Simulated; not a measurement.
# C₂H₇GaO₂: a spread of methods and bases, part 2 of 2

Gaussian basis; the settings change from run to run. The steps go on from the part before.

**9. PBEsol/def2-SVPD**

Options: atoms shaken by 0.03 Å.

The input, in.yaml:

```yaml
crystal:
  periodic: [false, false, false]
  atoms:
    - {symbol: C, position_ang: [-1.978801, 0.936536, 1.075428]}
    - {symbol: O, position_ang: [-0.949501, 0.281631, 1.716873]}
    - {symbol: Ga, position_ang: [0.572053, -0.357375, 0.994393]}
    - {symbol: O, position_ang: [0.542757, -0.179050, -0.835947]}
    - {symbol: C, position_ang: [1.546856, -0.558840, -1.708591]}
    - {symbol: H, position_ang: [-2.063484, 1.921461, 1.420491]}
    - {symbol: H, position_ang: [-1.792538, 0.897601, -0.016028]}
    - {symbol: H, position_ang: [-2.853393, 0.341680, 1.305490]}
    - {symbol: H, position_ang: [1.649381, -1.106498, 1.684767]}
    - {symbol: H, position_ang: [2.294790, -1.109581, -1.095663]}
    - {symbol: H, position_ang: [1.148389, -1.314011, -2.347845]}
    - {symbol: H, position_ang: [1.890008, 0.253162, -2.184901]}
basis:
  gaussian: {orbitals: def2-SVPD}
hamiltonian: {xc: {name: PBEsol}}
output: {forces: true}
```

Started as:

```bash
$ dft run in.yaml --threads 4 --pin off --events-out ev --progress --plain --max-ram 10444MiB
```

Standard output:

```text
Functional definition: PBEsol
  name "PBEsol"
  cite "Perdew et al., Phys. Rev. Lett. 100, 136406 (2008) doi:10.1103/PhysRevLett.100.136406"
  cite "Perdew, Burke & Ernzerhof, Phys. Rev. Lett. 77, 3865 (1996) doi:10.1103/PhysRevLett.77.3865"
  parent pbesol
  exchange = pbesol_x
  correlation = pbesol_c
1571 factors; their error is unknown
mean field evaluation 1: about -58554.8443 eV, gradient 9.2e1 eV
mean field evaluation 2: about -58390.7249 eV, gradient 2.5e2 eV
mean field evaluation 4: about -58570.8205 eV, gradient 2.2e1 eV
mean field evaluation 8: about -58571.6280 eV, gradient 2.6e-1 eV
mean field evaluation 16: about -58571.5601 eV, gradient 9.0e-4 eV
mean field -58571.56008890 eV, -2152.4651320377 hartree, gradient 3.3e-5 eV, S^2 0.000000; 0 other end points of the search recorded, 0 dependent functions left out
the calculation of the forces begins
reference -58571.56014235 eV, -2152.4651340020 hartree; 33, 33 occupied and 147, 147 virtual orbitals, 1571 factors
Total energy: -58571.56014235 eV, -2152.4651340020 hartree
Atom 0 at    -1.978801     0.936536     1.075428 Å, force     0.571219    -2.050578    -1.553363 eV/Å
Atom 1 at    -0.949501     0.281631     1.716873 Å, force     2.068911    -0.763104     1.005912 eV/Å
Atom 2 at     0.572053    -0.357375     0.994393 Å, force    -1.402114     0.724155    -1.431060 eV/Å
Atom 3 at     0.542757    -0.179050    -0.835947 Å, force    -1.461064     0.746186     1.647215 eV/Å
Atom 4 at     1.546856    -0.558840    -1.708591 Å, force    -0.891401    -3.519874     3.631016 eV/Å
Atom 5 at    -2.063484     1.921461     1.420491 Å, force    -0.354154     2.297913     0.706154 eV/Å
Atom 6 at    -1.792538     0.897601    -0.016028 Å, force    -0.374882     0.358205    -0.307519 eV/Å
Atom 7 at    -2.853393     0.341680     1.305490 Å, force    -1.256315    -0.099488     0.000041 eV/Å
Atom 8 at     1.649381    -1.106498     1.684767 Å, force     0.795539    -0.470198     0.617254 eV/Å
Atom 9 at     2.294790    -1.109581    -1.095663 Å, force     0.836730     0.189120    -0.437443 eV/Å
Atom 10 at     1.148389    -1.314011    -2.347845 Å, force    -0.495912    -0.898369    -1.467258 eV/Å
Atom 11 at     1.890008     0.253162    -2.184901 Å, force     1.963443     3.486031    -2.410949 eV/Å
Dipole moment:     0.251615    -0.070045    -0.044707 e Å
```

Wall time 2.1 s (4 threads of Arm Neoverse V2, shared host).

Largest force 5.135 eV/Å, dipole 1.27 D.

**10. B97/cc-pVDZ**

Set apart from the defaults: multiplicity 3, density fitting with def2-universal-jkfit, a point charge of 2.00 e beside it.

The input, in.yaml:

```yaml
crystal:
  periodic: [false, false, false]
  atoms:
    - {symbol: C, position_ang: [-1.954156, 0.894803, 1.076992]}
    - {symbol: O, position_ang: [-0.902718, 0.262327, 1.769465]}
    - {symbol: Ga, position_ang: [0.528218, -0.391176, 0.958810]}
    - {symbol: O, position_ang: [0.495929, -0.163637, -0.807146]}
    - {symbol: C, position_ang: [1.517031, -0.595321, -1.667206]}
    - {symbol: H, position_ang: [-2.075922, 1.917733, 1.449362]}
    - {symbol: H, position_ang: [-1.788563, 0.940664, -0.004809]}
    - {symbol: H, position_ang: [-2.890228, 0.355607, 1.258424]}
    - {symbol: H, position_ang: [1.677090, -1.084765, 1.726644]}
    - {symbol: H, position_ang: [2.344781, -1.095963, -1.145846]}
    - {symbol: H, position_ang: [1.113577, -1.299310, -2.403484]}
    - {symbol: H, position_ang: [1.934950, 0.259037, -2.211217]}
basis:
  gaussian: {orbitals: cc-pVDZ, fitting: {mean_field: def2-universal-jkfit}, point_charges: [{charge: 2.00, position_ang: [4.857, 0.870, -0.474]}]}
magnetization: {spin_polarized: true, initial_magnetization: 2}
hamiltonian: {xc: {name: B97}}
```

Launched as before.

Standard output:

```text
Functional definition: B97
  name "B97"
  cite "Becke, J. Chem. Phys. 107, 8554 (1997) doi:10.1063/1.475007"
  parameter cx = 0.1943
  parameter cx0 = 0.8094
  parameter cx1 = 0.5073
  parameter cx2 = 0.7481
  parameter css0 = 0.1737
  parameter css1 = 2.3487
  parameter css2 = -2.4868
  parameter cos0 = 0.9454
  parameter cos1 = 0.7471
  parameter cos2 = -4.5961
  exchange = spin_sum(e_x_unif_s*poly(b97_u_x, cx0, cx1, cx2)) + cx*exact_x
  correlation = spin_sum(e_c_pw_same_spin*poly(b97_u_same, css0, css1, css2))
      + integral(e_c_pw_opposite_spin*poly(b97_u_opposite, cos0, cos1, cos2))
696 factors; integrals over basis functions are off by at most 3.3e-1 eV
mean field evaluation 1: about -58642.0451 eV, gradient 4.1e1 eV
mean field evaluation 2: about -58571.4620 eV, gradient 1.2e2 eV
mean field evaluation 4: about -58648.1798 eV, gradient 2.5e1 eV
mean field evaluation 8: about -58651.0815 eV, gradient 4.7e-1 eV
mean field evaluation 16: about -58651.0901 eV, gradient 4.8e-3 eV
mean field evaluation 32: about -58650.7250 eV, gradient 3.6e0 eV
mean field -58651.09012234 eV, -2155.3878068591 hartree, gradient 1.4e-5 eV, S^2 2.006053; 6 other end points of the search recorded, 0 dependent functions left out
reference -58651.09016077 eV, -2155.3878082717 hartree; 34, 32 occupied and 84, 86 virtual orbitals, 696 factors
Total energy: -58651.09016077 eV, -2155.3878082717 hartree
```

Wall time 9.5 s (4 threads of Arm Neoverse V2, shared host).

⟨S²⟩ 2.006.

**11. The runs in one table**

```csv
level,charge,multiplicity,geometry,functions,energy (eV),time
BHLYP/cc-pVDZ,0,1,relaxed,118,-58656.186,2 s
B97/aug-cc-pVTZ,0,1,shaken,404,-58655.215,21 s
HSE06/cc-pVTZ-DK,-1,2,relaxed,261,-59169.275,41 s
B2GP-PLYP/def2-SVP,0,1,relaxed,123,-58627.835,5 s
B2GP-PLYP/aug-cc-pVDZ,0,1,scaled,191,-58628.456,8 s
rPW86-PBE/x2c-TZVPPall,1,2,relaxed,270,-59212.120,25 s
PBE/def2-mTZVP,0,3,relaxed,143,-58642.858,9.5 s
PBEsol/def2-SVPD,0,1,shaken,180,-58571.560,2.1 s
B97/cc-pVDZ,0,3,"relaxed, point charge",118,-58651.090,9.5 s
```

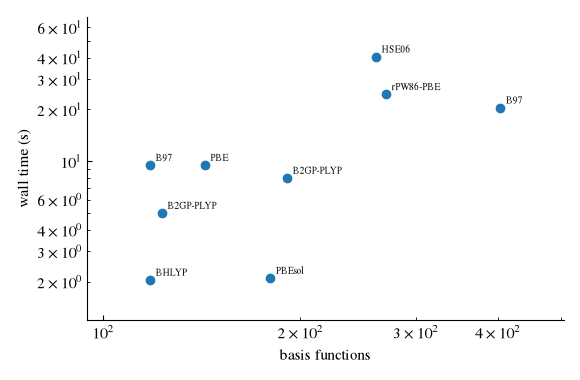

Wall time against the number of basis functions (shared host).

**12. Results**

The summary covers parts 1 to 2.

| quantity | value |
| --- | --- |
| runs | 9 |
| quickest | BHLYP/cc-pVDZ, 2 s |
| slowest | HSE06/cc-pVTZ-DK, 41 s |
| spread of total energies, same state and geometry | 28.4 eV |
| dipole, same state and geometry | 1.40 to 1.44 D |

Run time spans a factor of 20, from BHLYP/cc-pVDZ to HSE06/cc-pVTZ-DK. The jobs differ in tasks and options as well as level. Total energies at one charge and spin differ by 28 eV between levels, so only differences within one level mean anything. At the PBE0-D4/def2-TZVP geometry and in the same state, runs without warnings or point charges leave forces up to 0.20 eV/Å (BHLYP/cc-pVDZ), against 18.2 eV/Å where the atoms were moved.
